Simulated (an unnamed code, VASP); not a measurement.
# GaN: VASP beside the unnamed code

One calculation is typed for both programs; each brings its own data sets and cutoff. How far apart do they land? The cell is taken from a series of runs on this material, whose earlier steps may have relaxed or scaled it; both programs get it as it stands.

Main program and level: unnamed code; plane waves, with VASP 6.6.1 beside it; single point at r2SCAN.

**1. The structure**

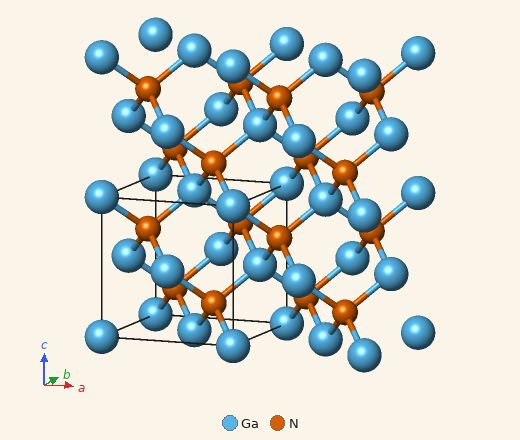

The cell as given, slightly off an axis (gallium blue, nitrogen orange). 2×1×2 cells are drawn. This picture shows the conventional cell, with its axes. Bonds to atoms that aren't drawn are left out. Some periodic images of atoms are drawn too.

**2. VASP: single point, r2SCAN**

A single point gives forces, pressure and levels at one fixed geometry, so differences don't come from the geometry; what else differs is listed under the comparison.

Lines of VASP's logs that name or quote its potential files are left out.

The input, INCAR:

```
SYSTEM = GaN
PREC = Accurate
ENCUT = 1210
EDIFF = 1E-06
NELM = 100
ISMEAR = 0
SIGMA = 0.05
LREAL = .FALSE.
ALGO = Normal
METAGGA = R2SCAN
LASPH = .TRUE.
NBANDS = 15
LORBIT = 11
LWAVE = .FALSE.
LCHARG = .FALSE.
KPAR = 2
ISIF = 2
```

The input, POSCAR:

```
GaN
1.0
    0.0000000000      2.2230441631      2.2230441631
    2.2230441631      0.0000000000      2.2230441631
    2.2230441631      2.2230441631      0.0000000000
Ga N
1 1
Direct
    0.0000000000      0.0000000000      0.0000000000
    0.2500000000      0.2500000000      0.2500000000
```

The input, KPOINTS:

```
Automatic mesh
0
Gamma
6 6 6
0 0 0
```

PAW data sets: Ga_h and N_h (PBE family, release 64).

Command:

```console
$ mpirun -np 2 vasp_std
```

Numbers of over 12 decimals in the logs are rounded to 6 here.

The log of the run:

```text
[banner, memory and clock lines left out]
running    2 mpi-ranks, on    1 nodes
 distrk:  each k-point on    1 cores,    2 groups
 distr:  one band on    1 cores,    1 groups

 POSCAR found type information on POSCAR GaN
 POSCAR found :  2 types and       2 ions
|                                                                             |
|               ----> ADVICE to this user running VASP <----                  |
|                                                                             |
|     You enforced a specific xc type in the INCAR file but a different       |
|     [... a line on the potential file left out ...]
|     I HOPE YOU KNOW WHAT YOU ARE DOING!                                     |
|                                                                             |

 LDA part: xc-table for (None), standard interpolation
 POSCAR, INCAR and KPOINTS ok, starting setup
 FFT: planning ... GRIDC
 FFT: planning ... GRID_SOFT
 FFT: planning ... GRID
 WAVECAR not read
 entering main loop
       N       E                     dE             d eps       ncg     rms          rms(c)
DAV:   1     0.165458379857E+03    0.16546E+03   -0.16486E+04   480   0.327E+03
DAV:   2    -0.910245117600E+01   -0.17456E+03   -0.16397E+03   487   0.554E+02
DAV:   3    -0.269932464437E+02   -0.17891E+02   -0.17473E+02   670   0.145E+02
DAV:   4    -0.273869156595E+02   -0.39367E+00   -0.39325E+00   494   0.227E+01
DAV:   5    -0.273936472976E+02   -0.67316E-02   -0.67312E-02   641   0.317E+00    0.749E+00
DAV:   6    -0.218204426321E+02    0.55732E+01   -0.56829E+00   720   0.628E+01    0.293E+00
DAV:   7    -0.218708665325E+02   -0.50424E-01   -0.47703E-01   592   0.159E+01    0.213E+00
DAV:   8    -0.218821703025E+02   -0.11304E-01   -0.28263E-02   699   0.306E+00    0.153E+00
DAV:   9    -0.218842185436E+02   -0.20482E-02   -0.43837E-03   611   0.135E+00    0.796E-01
DAV:  10    -0.218840325653E+02    0.18598E-03   -0.45637E-04   571   0.321E-01    0.142E-01
DAV:  11    -0.218840612847E+02   -0.28719E-04   -0.81873E-05   613   0.257E-01    0.275E-02
DAV:  12    -0.218840536489E+02    0.76359E-05   -0.50742E-06   585   0.408E-02    0.212E-02
DAV:  13    -0.218840574185E+02   -0.37696E-05   -0.19225E-07   289   0.576E-03    0.537E-03
DAV:  14    -0.218840589213E+02   -0.15028E-05   -0.77937E-08   282   0.101E-02    0.207E-04
DAV:  15    -0.218840589834E+02   -0.62076E-07   -0.19533E-08   268   0.168E-03
   1 F= -.21884059E+02 E0= -.21884059E+02  d E =-.176309E-12
```

Parts of OUTCAR (step 2):

```text
ion  position               nearest neighbor table
   1  0.000  0.000  0.000-   2 1.93   2 1.93   2 1.93   2 1.93
   2  0.250  0.250  0.250-   1 1.93   1 1.93   1 1.93   1 1.93

  LATTYP: Found a face centered cubic cell.
 ALAT       =     4.4460883262

 Subroutine GETGRP returns: Found 24 space group operations
 (whereof 24 operations were pure point group operations)

The static configuration has the point symmetry T_d .

 Found     16 irreducible k-points:

   k-points           NKPTS =     16   k-points in BZ     NKDIM =     16   number of bands    NBANDS=     15

   dimension x,y,z NGX =    36 NGY =   36 NGZ =   36
   dimension x,y,z NGXF=    72 NGYF=   72 NGZF=   72

   ENCUT  = 1210.0 eV  88.93 Ry    9.43 a.u.   8.92  8.92  8.92*2*pi/ulx,y,z

   NELECT =      18.0000    total number of electrons

 k-points in reciprocal lattice and weights: Automatic mesh
   0.00000000  0.00000000  0.00000000       0.005
   0.16666667  0.00000000  0.00000000       0.037
   0.33333333  0.00000000  0.00000000       0.037
   0.50000000  0.00000000  0.00000000       0.019
   0.16666667  0.16666667  0.00000000       0.028
   0.33333333  0.16666667  0.00000000       0.111
   0.50000000  0.16666667  0.00000000       0.111
  -0.33333333  0.16666667  0.00000000       0.111
  -0.16666667  0.16666667  0.00000000       0.056
[...]
-0.33333333  0.33333333  0.16666667       0.111
  -0.33333333  0.50000000  0.16666667       0.056

 average (electrostatic) potential at core
       1-112.4203       2 -92.2901

 E-fermi :   7.2905

 k-point     1 :       0.0000    0.0000    0.0000
  band No.  band energies     occupation
    ...
      5      -6.3898      2.00000
      6      -6.3898      2.00000
      7       7.0585      2.00000
      8       7.0585      2.00000
      9       7.0585      2.00000
     10       9.4476      0.00000
     11      15.1630      0.00000
     12      18.3185      0.00000
     13      18.3185      0.00000
     14      18.3185      0.00000
    ...

 k-point     2 :       0.1667    0.0000    0.0000
  band No.  band energies     occupation
    ...
      5      -6.3915      2.00000
      6      -6.3915      2.00000
      7       4.7224      2.00000
      8       6.7632      2.00000
      9       6.7632      2.00000
     10      11.0668      0.00000
     11      15.1588      0.00000
     12      17.2729      0.00000
     13      18.7013      0.00000
     14      18.7013      0.00000
    ...

 k-point     3 :       0.3333    0.0000    0.0000
  band No.  band energies     occupation
    ...
      5      -6.3680      2.00000
      6      -6.0378      2.00000
      7       1.4222      2.00000
      8       6.2386      2.00000
      9       6.2386      2.00000
     10      12.3034      0.00000
     11      15.1658      0.00000
     12      16.6324      0.00000
     13      18.5923      0.00000
     14      18.5923      0.00000
    ...

  Total        1.1066395      1.1066395      1.1066395     -0.0000000      0.0000000      0.0000000
  in kB       80.6942282     80.6942282     80.6942282     -0.0000000      0.0000000      0.0000000
  external PRESSURE =      80.6942282 kB  Pullay stress =       0.0000000 kB

  energy-cutoff  :     1210.00
  volume of cell :       21.97
      direct lattice vectors                 reciprocal lattice vectors
     0.000000000  2.223044163  2.223044163    -0.224916809  0.224916809  0.224916809
     2.223044163  0.000000000  2.223044163     0.224916809 -0.224916809  0.224916809
     2.223044163  2.223044163  0.000000000     0.224916809  0.224916809 -0.224916809

 POSITION                                       TOTAL-FORCE (eV/Angst)
 -----------------------------------------------------------------------------------
      0.00000      0.00000      0.00000        -0.000000     -0.000000     -0.000000
      1.11152      1.11152      1.11152         0.000000      0.000000      0.000000
 -----------------------------------------------------------------------------------
    total drift:                                0.000010      0.000010      0.000010

  FREE ENERGIE OF THE ION-ELECTRON SYSTEM (eV)
  ---------------------------------------------------
  free  energy   TOTEN  =       -21.8840589834 eV

  energy  without entropy=      -21.8840589834  energy(sigma->0) =      -21.88405898

 total charge
# of ion       s       p       d       tot
------------------------------------------
    1        0.737   0.471   9.816  11.024
    2        0.714   1.521   0.000   2.235
--------------------------------------------------
tot          1.450   1.992   9.816  13.259

[... 3 further parts left out ...]
```

The run ends at a pressure of 8.07 GPa.

**3. The unnamed code: single point, r2SCAN**

The unnamed code runs on its default PAW (the set named soft_2) files.

The same cell, functional, mesh and smearing now go to the unnamed code, which takes its cutoff from its data sets.

The input, input.yaml:

```yaml
crystal:
  lattice:
    - [0.0, 2.2230441631, 2.2230441631]
    - [2.2230441631, 0.0, 2.2230441631]
    - [2.2230441631, 2.2230441631, 0.0]
  atoms:
    - { symbol: Ga, position: [0.0, 0.0, 0.0] }
    - { symbol: "N", position: [0.25, 0.25, 0.25] }
hamiltonian:
  xc: r2scan
  pseudopotentials: { kind: paw }
kpoints:
  mp_grid: { grid: [6, 6, 6] }
scf:
  occupations: { method: gaussian, width: 0.05 }
  n_extra_bands: 4
output:
  forces: true
  stress: true
  eigenvalues: true
  write_density: true
  write_potential: true
  elf: true
  volumetric_format: npy
```

Command:

```console
$ dft run input.yaml --threads 2 --pin off --max-ram 4608MiB --backend cpu --events-out ev --progress --plain --runs-dir out
```

The log of the run:

```text
scf.n_extra_bands = 4 over 9 filled bands (N_el = 18.0): the run solves 13 bands
Engine: dft, aarch64-unknown-linux-gnu
Pseudopotentials: kind: paw
Pseudopotential: Ga, paw, valence charge 13, recommended cutoff 500 eV (meta_gga), Ga.paw
Pseudopotential: N, paw, valence charge 5, recommended cutoff 500 eV (meta_gga), N.paw
Functional definition: r2SCAN
  parameter k0 = 0.174
  parameter k1 = 0.065
  parameter a1 = 4.9479
  exchange = r2scan_x(k0 = k0, k1 = k1, a1 = a1)
  correlation = r2scan_c
Crystal: 2 atoms, lattice volume = 21.972 Å³
Basis set: ecut = 500 eV, 537 PW (Γ), exchange–correlation on 96×96×96 points (64 copies of the dense FFT grid, shifted against one another)
Bands: 13, of which v1, the nominal top of the filled ones, is band 9 counted from 1 (8 counted from 0)
Symmetry: 24 space group operations
Space group: F-43m (ITA 216), of the structure as read, at distance tolerance 2.8e-5 Å
k-points: 16 of 216 (time reversal used)
Non-local potential: Ga, projectors of the file, l = 0: 2, l = 1: 2, l = 2: 3, l = 3: 1
Non-local potential: N, projectors of the file, l = 0: 2, l = 1: 2, l = 2: 1
PAW form: soft (Blöchl's): semilocal exchange-correlation on the pseudo side does not see the compensation charge
PAW frozen core: Ga, regenerated for the run's functional (the file was generated under x = pbe(κ = 0.804, μ = 0.219515), c = pbe(β = 0.066725))
PAW frozen core: N, regenerated for the run's functional (the file was generated under x = pbe(κ = 0.804, μ = 0.219515), c = pbe(β = 0.066725))
PAW one-centre angular grid: Ga, 590 points (default); XC on 160 Gauss nodes
PAW one-centre angular grid: N, 302 points (default); XC on 160 Gauss nodes
Initial density: superposition of atomic densities (neutral atoms: chi_scale 0, normalization atom), corrected by the library's trained network
Initial wavefunctions: pseudopotential atomic-orbital guess
Functional: x = r2scan, c = r2scan; τ floored in thin density (d = 2e-4 eV/Å³)
SCF iter   1: F=—  HF=-4176.316988 eV  |F-HF|=—  |Δ(HF+E_count)|=         —  Δρ=1.28e-2  dr2=1.42e-2  dr2_τ=1.08e-1  ethr=1.77e-3  ⟨swp⟩=4.7  Hψ=1041  notcnv=0
preconditioner: auto → none  [insulator: Δε(μ)=2.368 eV  Ē_g=20.216 eV  σ=0.050 eV  W_gap=1.00  n_scr=8 (ndim 8)  ℏωp=33.6 eV  f_vac=0.000  D(μ)=0.00/eV (n_scr^D=0)  ε∞_Penn≈3.8]
SCF iter   2: F=—  HF=-4176.351903 eV  |F-HF|=—  |Δ(HF+E_count)|=   3.49e-2  Δρ=4.66e-3  dr2=2.89e-3  dr2_τ=1.04e-4  ethr=7.89e-5  ⟨swp⟩=2.0  Hψ=544  notcnv=0
SCF iter   3: F=—  HF=-4176.352007 eV  |F-HF|=—  |Δ(HF+E_count)|=   1.04e-4  Δρ=3.22e-3  dr2=7.34e-4  dr2_τ=5.91e-5  ethr=1.61e-5  ⟨swp⟩=2.0  Hψ=388  notcnv=0
SCF iter   4: F=—  HF=-4176.352103 eV  |F-HF|=—  |Δ(HF+E_count)|=   9.57e-5  Δρ=7.29e-4  dr2=8.96e-5  dr2_τ=2.95e-5  ethr=4.08e-6  ⟨swp⟩=3.0  Hψ=355  notcnv=0
SCF iter   5: F=—  HF=-4176.352092 eV  |F-HF|=—  |Δ(HF+E_count)|=   1.07e-5  Δρ=1.40e-4  dr2=4.09e-6  dr2_τ=2.37e-7  ethr=4.98e-7  ⟨swp⟩=2.2  Hψ=293  notcnv=0
SCF iter   6: F=—  HF=-4176.352091 eV  |F-HF|=—  |Δ(HF+E_count)|=   6.58e-7  Δρ=9.94e-5  dr2=2.07e-6  dr2_τ=1.17e-7  ethr=2.27e-8  ⟨swp⟩=2.0  Hψ=328  notcnv=0
SCF iter   7: F=—  HF=-4176.352091 eV  |F-HF|=—  |Δ(HF+E_count)|=   2.78e-7  Δρ=4.95e-5  dr2=5.16e-7  dr2_τ=5.59e-9  ethr=1.15e-8  ⟨swp⟩=1.0  Hψ=208  notcnv=0
SCF iter   8: F=-4176.352091 eV  HF=-4176.352091 eV  |F-HF|=1.52e-8  |Δ(HF+E_count)|=   9.59e-8  Δρ=1.05e-5  dr2=2.43e-8  dr2_τ=2.04e-10  ethr=5.56e-10  ⟨swp⟩=5.6  Hψ=1109  notcnv=0
SCF 1 converged in 8 iterations: F = -4176.352091 eV  dr2 = 2.43e-8
  greatest PAW one-centre occupation: 0.995 electrons in one spin orbital (limit 2), on the Ga atom at site 0 (counted from 0), in its partial waves of l = 2
SCF converged after 8 iterations
Free energy (F): -4176.352091 eV
Harris-Foulkes:  -4176.352091 eV  (|F-HF|=1.52e-8)
Internal energy: -4176.352091 eV  (E = F + TS)
E sigma→0 (E₀):  -4176.352091 eV
Fermi energy:    11.212052 eV
--- Per-component energies (eV) ---
  E_band       = -6.390993
  E_kinetic    = 248.632687
  E_local      = -1921.187865  (includes V_loc(G=0)·N_el)
  E_nonlocal   = 476.486721
  E_hartree    = 889.044745
  E_xc         = -122.351453
  E_vxc        = -144.437795  (∫ρ·V_xc dr)
  E_paw        = -2137.110916  (= ΣΔE_a)
  E_vpaw       = -451.849678  (= ΣTr[D̂ρ^β])
  E_aug_tail   = -0.000035  (compensation charges beyond the density's cutoff)
  E_vtau       = 7.877425  (kinetic-family band-sum trace: ∫τ·v_τ [+ j·A + Jᵃ·Aᵃ] dr)
  E_ewald      = -1609.183341
  E_core_change = -0.682634  (= ΣΔE_core)
  E_smearing   = -0.000000  (= −TS)
  E_closure    = 0.000000  (closes the sum)
  Σ components = -4176.352091   (vs F -4176.352091, Δ=0.00e0)
--- Forces (eV/Å), atoms counted from 1 ---
  atom   1  Ga     0.00000000    -0.00000000    -0.00000000
  atom   2  N     -0.00000000     0.00000000    -0.00000000
  max |Σ_I F_I| component: 3.93e-17 eV/Å
--- Stress (GPa, compression-positive) ---
        7.333938      -0.000000      -0.000000
       -0.000000       7.333938       0.000000
       -0.000000       0.000000       7.333938
  P = ⅓ Tr σ = 7.3339 GPa (73.339 kbar)
--- Band table (eV; the first three rows and the last of 16) ---
  k-point 0: bands = [... 5 lower, -3.5371, 10.0113, 10.0113, 10.0113, 12.4116, 21.3023, 21.3023, 21.3023]
  k-point 1: bands = [... 5 lower, -3.5387, 7.6763, 9.7180, 9.7180, 14.0352, 20.2468, 21.6828, 21.6828]
  k-point 2: bands = [... 5 lower, -3.1554, 4.3836, 9.1969, 9.1969, 15.2822, 19.5995, 21.5670, 21.5670]
  k-point 15: bands = [... 5 lower, -1.7588, 3.9396, 6.3154, 6.3260, 15.8507, 18.9730, 22.3685, 22.4886]
```

Wall time 2.2 s (2 threads of Arm Neoverse N1, shared host); peak memory 0.33 GiB.

The run ends at a pressure of 7.33 GPa.

**4. Differences**

Known differences besides the PAW data sets themselves: VASP keeps PBE cores, the unnamed code makes them for the functional; the cutoff is 500 eV in the unnamed code and 1210 eV in VASP. Total energies have different zeros and are not compared.

The two programs side by side:

| quantity | unnamed code | VASP | difference |
| --- | --- | --- | --- |
| pressure (GPa) | 7.33 | 8.07 | -0.74 |
| gap on the k mesh (eV) | 2.400 | 2.389 | +0.011 |

The unnamed code's pressure holds a Pulay correction of 0.11 GPa; VASP's holds none.

**5. Summary of results**

```json
{
  "difference in gap on the k mesh (single point, r2SCAN)": "0.011 eV",
  "difference in pressure (single point, r2SCAN)": "-0.74 GPa"
}
```

The difference in pressure is -0.74 GPa (single point, r2SCAN), within the 1 GPa picked in this series as the mark of a large difference. How closely two codes agree says nothing of how well the functional describes the real material.

[Lines on the potential files, build, host, timing and source positions are cut from VASP's logs without a mark.]

[Logs are printed without paths, hosts, clocks, repeated set-up lines and the standing remarks that a program may print on its own settings, such as how far it seeks lower states.]

[Hosts, paths, dates, database ids (printed as entryN), source tags and the programs' standing remarks are cut or masked in the printed files.]
